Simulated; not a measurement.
# hypothetical BaGd2: which magnetic order is lowest, part 2 of 2

Does hypothetical BaGd2 prefer parallel or opposed moments?

Plane-wave spin-polarised DFT; first run at PBE; each input names its own settings.

So far: Starting point; A first, coarse relaxation; Relaxing the structure. The relaxed cell has a = 3.802, c = 17.058 Å (conventional setting).

In doubt: couplings from runs with rigid moments are approximate, which bears on exchange couplings and what follows from them.

## (4) Run 1 (ferro ++)

Level of this step: PBE; plane-wave spin-polarised DFT, collinear, default PAW files, self-consistent single point.

A self-consistent run from these starting moments shows which magnetic state they lead to.

All moments start parallel, the simplest order.

input.yaml

```yaml
crystal:
  lattice:
    - [-1.90097496, 1.90097496, 8.52894128]
    - [1.90097496, -1.90097496, 8.52894128]
    - [1.90097496, 1.90097496, -8.52894128]
  atoms:
    - { symbol: Gd, position: [0.68236937, 0.68236937, 0.0], spin: 7.0 }
    - { symbol: Gd, position: [0.31763063, 0.31763063, 0.0], spin: 7.0 }
    - { symbol: Ba, position: [0.0, 0.0, 0.0] }
magnetization:
  spin_polarized: true
kpoints:
  mp_grid: { grid: [12, 12, 12] }
hamiltonian:
  xc: pbe
scf:
  occupations: { method: fermi_dirac, width: 0.1 }
  lower_state_search: "off"
checkpoint:
  write: ground.run
  compress: false
  write_wavefunctions: false
  write_every: 100000
output:
  write_density: true
  write_potential: true
  elf: true
  volumetric_format: npy
```

Started as:

```bash
$ dft run input.yaml --threads 2 --pin off --max-ram 5120MiB --backend cpu --events-out ev --progress --plain --runs-dir out
```

Numbers of over 12 decimals in the logs are rounded to 6 here.

Output:

```text
[...]
Crystal: 3 atoms, lattice volume = 123.284 Å³
Basis set: ecut = 420 eV, 2425 PW (Γ), FFT grids on a1−a2, a2, a1+a3
Bands: 36, of which v1, the nominal top of the filled ones, is band 23 counted from 1 (22 counted from 0)
Symmetry: 16 space group operations
[...]
k-points: 163 of 1728
[...]
Starting moments: Σ|m| = 14 μB on 2 of 3 sites
[...]
SCF iter   1: F=—  HF=-24608.707987 eV  |F-HF|=—  |Δ(HF+E_count)|=         —  Δρ=2.14e-1 (↑1.72e-1 ↓2.14e-1)  dr2=2.49e0  dr2_m=4.19e1  M=16.277 μB ∫|m|=16.291 μB  β_m=1.00  ethr=3.10e-3  ⟨swp⟩=7.6  Hψ=55901  notcnv=0
[...]
SCF iter  25: F=-24613.629157 eV  HF=-24613.629157 eV  |F-HF|=1.98e-8  |Δ(HF+E_count)|=   1.85e-8  Δρ=3.74e-6 (↑6.76e-7 ↓3.74e-6)  dr2=2.47e-8  dr2_m=4.45e-9  M=15.267 μB ∫|m|=15.300 μB  ethr=2.17e-10  ⟨swp⟩=4.2  Hψ=36607  notcnv=0
SCF 1 converged in 25 iterations: F = -24613.629157 eV  dr2 = 2.47e-8
[...]
SCF converged after 25 iterations
Magnetization: 15.2668 μB (30.6334 up, 15.3666 down)
Absolute magnetization: 15.2999 μB (∫|ρ↑−ρ↓|, with the PAW one-centre terms)
[...]
Per-site moments (μB) at R_I (Å): [(7.288046, 1.461375), (7.288046, 1.461375), (0.014815, 1.568304342)]
Free energy (F): -24613.629157 eV
[...]
Internal energy: -24613.400872 eV  (E = F + TS)
E sigma→0 (E₀):  -24613.515015 eV
Entropy (-TS):   -0.228286 eV (-76.095 meV/atom)
Fermi energy:    9.631298 eV
[...]
--- Band table (eV; the first three rows and the last of 326) ---
  k-point 0 ↑: bands = [... 19 lower, 4.9544, 4.9868, 4.9966, 4.9966, 5.0014, 5.0014, 5.0062, 5.2438, ... 9 higher]
  k-point 1 ↑: bands = [... 19 lower, 4.9572, 4.9869, 4.9956, 4.9964, 4.9975, 4.9997, 5.0045, 5.4583, ... 9 higher]
  k-point 2 ↑: bands = [... 19 lower, 4.9678, 4.9813, 4.9896, 4.9937, 4.9960, 4.9993, 5.0009, 6.0621, ... 9 higher]
  k-point 162 ↓: bands = [... 19 lower, 10.0763, 10.0763, 10.0793, 10.1169, 10.1284, 10.1284, 10.2029, 10.2029, ... 9 higher]
```

Wall time 2.2 min (2 threads of Arm Neoverse V1, shared host); peak memory 1.1 GiB; 4.2 min of CPU time.

Site moment by atom:

```
atom  site moment (μB)
 Gd1              7.29
 Gd2              7.29
 Ba3              0.01
```

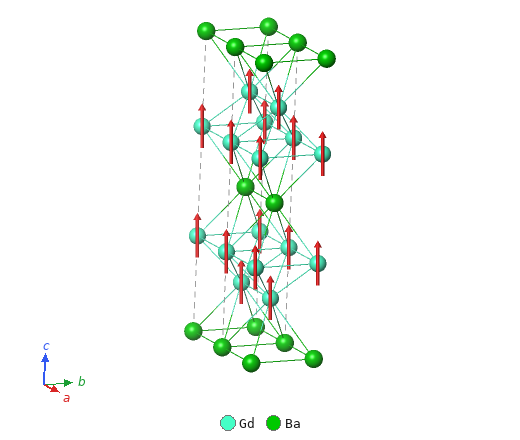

Site moment as arrows, the longest 7.29 μB. Up and down stand for the sign. Arrows give size and sign along the axis of quantisation, drawn up and down the page. 2×1×1 conventional cells are drawn. Some periodic images of atoms are drawn too.

The run ends ferromagnetic, with moments up to 7.29 μB.

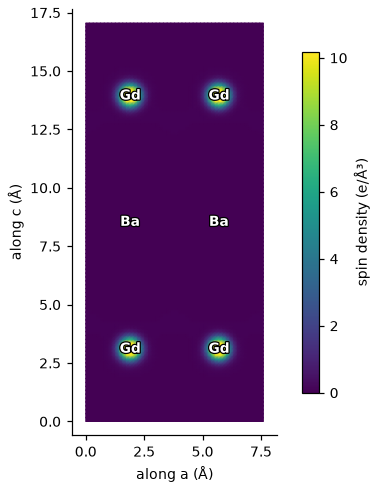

Spin density in the ac plane of the conventional cell at fractional y = 0.000, with atoms of Gd and Ba within 0.2 Å of it. The map starts off the cell's origin, so that atoms lie inside it.

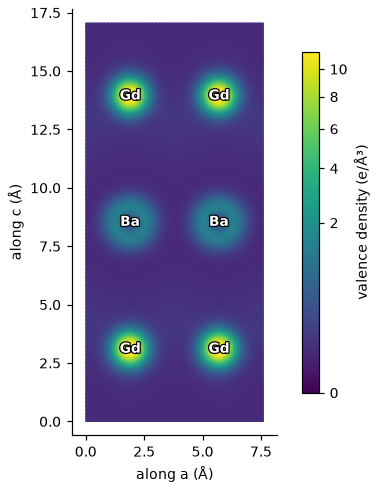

Valence density in the ac plane of the conventional cell at fractional y = 0.000, with atoms of Gd and Ba within 0.2 Å of it. It is the smooth field of the valence electrons, not physical close to the nuclei. The map starts off the cell's origin, so that atoms lie inside it. The colour scale is stretched toward low values.

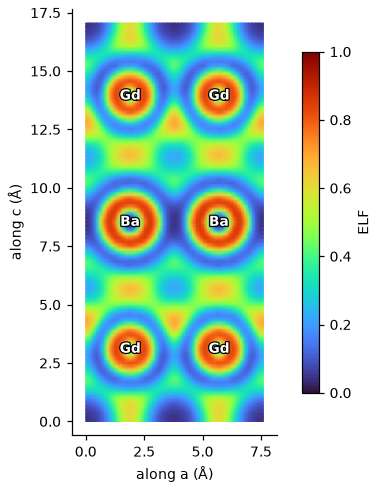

ELF in the ac plane of the conventional cell at fractional y = 0.000, with atoms of Gd and Ba within 0.2 Å of it. It is the smooth field of the valence electrons, not physical close to the nuclei. The map starts off the cell's origin, so that atoms lie inside it.

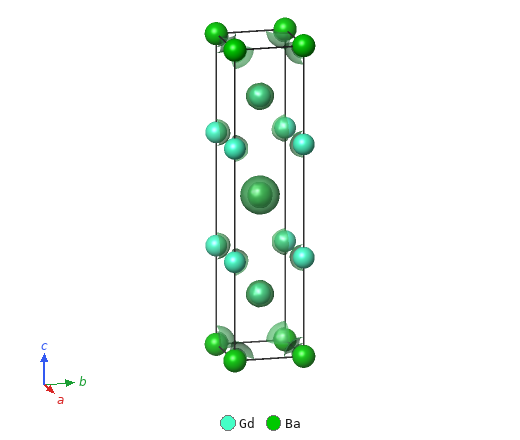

Surface of ELF = 0.78.

## (5) Run 2 (antiferro +−)

Opposed moments come next; the k mesh has the same density, so that energies compare.

input.yaml, the sections that differ from step 4:

```yaml
crystal:
  lattice:
    - [-1.90097496, 1.90097496, 8.52894128]
    - [1.90097496, -1.90097496, 8.52894128]
    - [1.90097496, 1.90097496, -8.52894128]
  atoms:
    - { symbol: Gd, position: [0.68236937, 0.68236937, 0.0], spin: 7.0 }
    - { symbol: Gd, position: [0.31763063, 0.31763063, 0.0], spin: -7.0 }
    - { symbol: Ba, position: [0.0, 0.0, 0.0] }
# magnetization, kpoints, hamiltonian, scf, checkpoint: as in step 4
# output: removed
```

Output:

```text
[...]
Crystal: 3 atoms, lattice volume = 123.284 Å³
Basis set: ecut = 420 eV, 2425 PW (Γ), FFT grids on a1+a3, a2+a3, a3
Bands: 36, of which v1, the nominal top of the filled ones, is band 23 counted from 1 (22 counted from 0)
Symmetry: 8 space group operations
[...]
k-points: 163 of 1728 (time reversal used)
[...]
Starting moments: Σ|m| = 14 μB on 2 of 3 sites
Starting magnetic order: antiferromagnet; an inversion exchanges its spin sublattices: spin-degenerate at every k-point
[...]
SCF iter   1: F=—  HF=-24608.790018 eV  |F-HF|=—  |Δ(HF+E_count)|=         —  Δρ=1.94e-1 (↑1.94e-1 ↓1.94e-1)  dr2=2.45e0  dr2_m=4.19e1  M=-0.000 μB ∫|m|=15.848 μB  β_m=1.00  ethr=3.10e-3  ⟨swp⟩=7.4  Hψ=58186  notcnv=0
[...]
SCF iter  21: F=-24613.618657 eV  HF=-24613.618657 eV  |F-HF|=4.04e-8  |Δ(HF+E_count)|=   1.21e-8  Δρ=3.75e-6 (↑3.75e-6 ↓1.24e-6)  dr2=3.47e-8  dr2_m=3.26e-9  M=0.000 μB ∫|m|=15.437 μB  ethr=2.17e-10  ⟨swp⟩=3.0  Hψ=27673  notcnv=0
SCF 1 converged in 21 iterations: F = -24613.618657 eV  dr2 = 3.47e-8
[...]
SCF converged after 21 iterations
Magnetization: 0.0000 μB (23.0000 up, 23.0000 down)
Absolute magnetization: 15.4380 μB (∫|ρ↑−ρ↓|, with the PAW one-centre terms)
[...]
Per-site moments (μB) at R_I (Å): [(7.254132, 1.461375), (-7.254099, 1.461375), (9.465738726555264e-7, 1.568304342)]
Free energy (F): -24613.618657 eV
[...]
Internal energy: -24613.403786 eV  (E = F + TS)
E sigma→0 (E₀):  -24613.511221 eV
Entropy (-TS):   -0.214871 eV (-71.624 meV/atom)
Fermi energy:    9.573356 eV
[...]
```

It took 2.7 min on 2 threads; peak memory 1.2 GiB.

Site moment by atom:

```
atom  site moment (μB)
 Gd1              7.25
 Gd2             -7.25
 Ba3              0.00
```

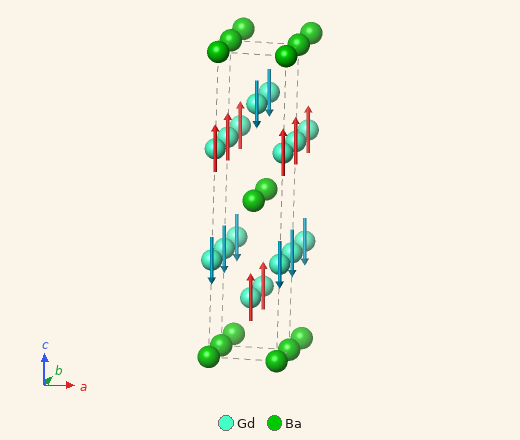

Site moment as arrows, the longest 7.25 μB. Up and down stand for the sign. Arrows give size and sign along the axis of quantisation, drawn up and down the page. The two directions have two colours. 1×2×1 conventional cells are drawn. Some periodic images of atoms are drawn too.

The run ends antiferromagnetic, with moments up to 7.25 μB, 3.50 meV an atom above the first run in free energy.

## (6) Order 3, typed as antiferro q=(1/2,1/2,1/2) +−−+

Wavevectors q are in fractions of the reciprocal vectors of the first cell as typed.

This order needs a doubled cell of 6 atoms.

input.yaml, the sections that differ from step 5:

```yaml
crystal:
  lattice:
    - [-3.80194992, 3.80194992, 17.05788256]
    - [0.0, 0.0, 17.05788256]
    - [0.0, 3.80194992, 0.0]
  atoms:
    - { symbol: Gd, position: [0.0, 0.68236937, 0.0], spin: 7.0 }
    - { symbol: Gd, position: [0.5, 0.68236937, 0.0], spin: -7.0 }
    - { symbol: Gd, position: [0.0, 0.31763063, 0.0], spin: -7.0 }
    - { symbol: Gd, position: [0.5, 0.31763063, 0.0], spin: 7.0 }
    - { symbol: Ba, position: [0.0, 0.0, 0.0] }
    - { symbol: Ba, position: [0.5, 0.0, 0.0] }
kpoints:
  mp_grid: { grid: [6, 12, 12] }
# magnetization, hamiltonian, scf, checkpoint: as in step 5
```

Output:

```text
[...]
Crystal: 6 atoms, lattice volume = 246.569 Å³
Basis set: ecut = 420 eV, 4833 PW (Γ)
Bands: 72, of which v1, the nominal top of the filled ones, is band 46 counted from 1 (45 counted from 0)
Symmetry: 16 space group operations
[...]
k-points: 100 of 864
[...]
Starting moments: Σ|m| = 28 μB on 4 of 6 sites
[...]
Per-site moments (μB) at R_I (Å): [(7.311488, 1.461375), (-7.311488, 1.461375), (-7.311488, 1.461375), (7.311488, 1.461375), (-6.911964150377931e-17, 1.568304342), (5.427812615454504e-16, 1.568304342)]
Free energy (F): -49227.301879 eV
[...]
Internal energy: -49226.862645 eV  (E = F + TS)
E sigma→0 (E₀):  -49227.082262 eV
Entropy (-TS):   -0.439234 eV (-73.206 meV/atom)
Fermi energy:    9.651505 eV
[...]
[key lines of the parts left out:]
SCF converged after 26 iterations
Magnetization: 0.0000 μB (46.0000 up, 46.0000 down)
```

It took 3.1 min on 2 threads; peak memory 2.2 GiB.

Site moment by atom:

```
atom  site moment (μB)
 Gd1              7.31
 Gd2             -7.31
 Gd3             -7.31
 Gd4              7.31
 Ba5              0.00
 Ba6              0.00
```

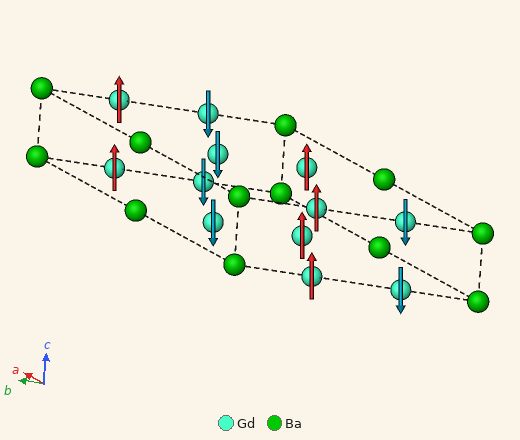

Site moment as arrows, the longest 7.31 μB. Up and down stand for the sign. Arrows give size and sign along the axis of quantisation, drawn up and down the page. The two directions have two colours. Some periodic images of atoms are drawn too.

The run ends antiferromagnetic, with moments up to 7.31 μB, 7.26 meV an atom below the first run in free energy.

## (7) Order 4, typed as antiferro q=(0,0,1/2) +−−+

The density is converged from the given moments; the state reached depends on that start.

This order needs a doubled cell of 6 atoms.

This run holds the same structure in another cell (a 17.885 → 8.943 Å, b 17.058 → 8.943 Å, c 3.802 → 17.885 Å, α 90.0 → 155.5°, β 77.7 → 155.5°, γ 17.5 → 35.0°).

input.yaml, the sections that differ from step 6:

```yaml
crystal:
  lattice:
    - [-1.90097496, 1.90097496, 8.52894128]
    - [1.90097496, -1.90097496, 8.52894128]
    - [3.80194992, 3.80194992, -17.05788256]
  atoms:
    - { symbol: Gd, position: [0.68236937, 0.68236937, 0.0], spin: 7.0 }
    - { symbol: Gd, position: [0.68236937, 0.68236937, 0.5], spin: -7.0 }
    - { symbol: Gd, position: [0.31763063, 0.31763063, 0.0], spin: -7.0 }
    - { symbol: Gd, position: [0.31763063, 0.31763063, 0.5], spin: 7.0 }
    - { symbol: Ba, position: [0.0, 0.0, 0.0] }
    - { symbol: Ba, position: [0.0, 0.0, 0.5] }
kpoints:
  mp_grid: { grid: [12, 12, 6] }
# magnetization, hamiltonian, scf, checkpoint: as in step 6
```

Output:

```text
[...]
Crystal: 6 atoms, lattice volume = 246.569 Å³
Basis set: ecut = 420 eV, 4797 PW (Γ), FFT grids on a1+a2+a3, a2, −a1+a2
Bands: 72, of which v1, the nominal top of the filled ones, is band 46 counted from 1 (45 counted from 0)
Symmetry: 8 space group operations
[...]
k-points: 154 of 864
[...]
Starting moments: Σ|m| = 28 μB on 4 of 6 sites
[...]
Per-site moments (μB) at R_I (Å): [(7.194708, 1.461375), (-7.194708, 1.461375), (-7.194708, 1.461375), (7.194708, 1.461375), (-2.4399385334232033e-16, 1.568304342), (2.453574989678875e-16, 1.568304342)]
Free energy (F): -49227.187655 eV
[...]
Internal energy: -49226.737888 eV  (E = F + TS)
E sigma→0 (E₀):  -49226.962772 eV
Entropy (-TS):   -0.449767 eV (-74.961 meV/atom)
Fermi energy:    9.556273 eV
[...]
[key lines of the parts left out:]
SCF converged after 19 iterations
Magnetization: 0.0000 μB (46.0000 up, 46.0000 down)
```

It took 3.2 min on 2 threads; peak memory 2.8 GiB.

The run ends antiferromagnetic, with moments up to 7.19 μB, 11.8 meV an atom above the first run in free energy.

## (8) The states side by side

Lowest of the starts tried; no proof of the ground state. Ranking, by row:

```
                   typed order        final state  order kept  energy over the lowest (meV an atom)  energy (meV a magnetic atom)  largest moment (μB)  net moment (μB a cell)  atoms
antiferro q=(1/2,1/2,1/2) +--+  antiferromagnetic         yes                                     0                             0                7.311                       0      6
                      ferro ++      ferromagnetic         yes                                 7.261                         10.89                7.288                   15.27      3
                  antiferro +-  antiferromagnetic         yes                                 10.76                         16.14                7.254                       0      3
    antiferro q=(0,0,1/2) +--+  antiferromagnetic         yes                                 19.04                         28.56                7.195                       0      6
```

## (9) Do the couplings give these energies?

Couplings from a run on the lowest state (rigid moments), for some of the shells:

| pair | distance (Å) | mean J (meV) | range within the shell (meV) |
| --- | --- | --- | --- |
| Gd–Gd | 3.54 | 10.1 | 0 |
| Gd–Gd | 3.80 | 4.21 | 0 |
| Gd–Gd | 5.38 | -0.168 | 0 |
| Gd–Gd | 6.22 | -0.274 | 0 |
| Gd–Gd | 6.44 | 0.0608 | 0 |
| Gd–Gd | 7.29 | -0.456 | 0 |
| Gd–Gd | 7.60 | -0.106 | 0 |
| Gd–Gd | 8.22 | -0.396 | 0 |

With E = −Σ J e·e over ordered pairs, summed pair by pair out to 10.84 Å, the orders cost (meV a magnetic atom):

| typed order | self-consistent | from the couplings |
| --- | --- | --- |
| antiferro q=(1/2,1/2,1/2) +--+ | 0.0 | 0.0 |
| ferro ++ | 10.9 | 7.8 |
| antiferro +- | 16.1 | 85.4 |
| antiferro q=(0,0,1/2) +--+ | 28.6 | 82.1 |

## (10) What came out

| Item | Value |
| --- | --- |
| lowest state found | antiferromagnetic (typed antiferro q=(1/2,1/2,1/2) +−−+) |
| largest site moment in that state | 7.31 μB |
| net moment a cell in that state | 0 μB |
| next state | ferromagnetic, 10.9 meV a magnetic atom higher |

In words: Of the runs that finished, the antiferromagnetic state from the start «antiferro q=(1/2,1/2,1/2) +−−+» lies lowest, with moments up to 7.31 μB, 11 meV a magnetic atom below the next, a ferromagnetic state. The moments on Gd change by no more than 2 % between the orders, so they keep their size. The couplings rank the orders otherwise than the self-consistent runs; why was not tested. These are free energies at a smearing of 0.1 eV. Over both relaxations the volume changed by +7.9 %. The shortest Gd–Gd distance went from 3.83 to 3.54 Å.

**Limits.** Only free energies at a smearing of 0.1 eV are compared; with states at the Fermi level the differences shift at zero width. Only the starts of this study were tried, which is no proof of the ground state: further patterns and wavevectors are not in the ranking. The program's own search for lower states was off in the run that this rests on. Without a U the 4f levels lie too near the Fermi level, which distorts moments, couplings and any orbital moment. The 4f shell is half filled, so it carries no orbital moment to first order.

[Logs and program files are shortened in this print: banners, set-up blocks, solver, clock and traceback lines can be left out without a mark of their own.]

[Logs are printed without paths, hosts, clocks, repeated set-up lines and the standing remarks that a program may print on its own settings, such as how far it seeks lower states.]

[Hosts, paths, dates, database ids (printed as entryN), source tags and the programs' standing remarks are cut or masked in the printed files.]

[Where a cell is said to come from a database of computed structures, the database is the Materials Project.]
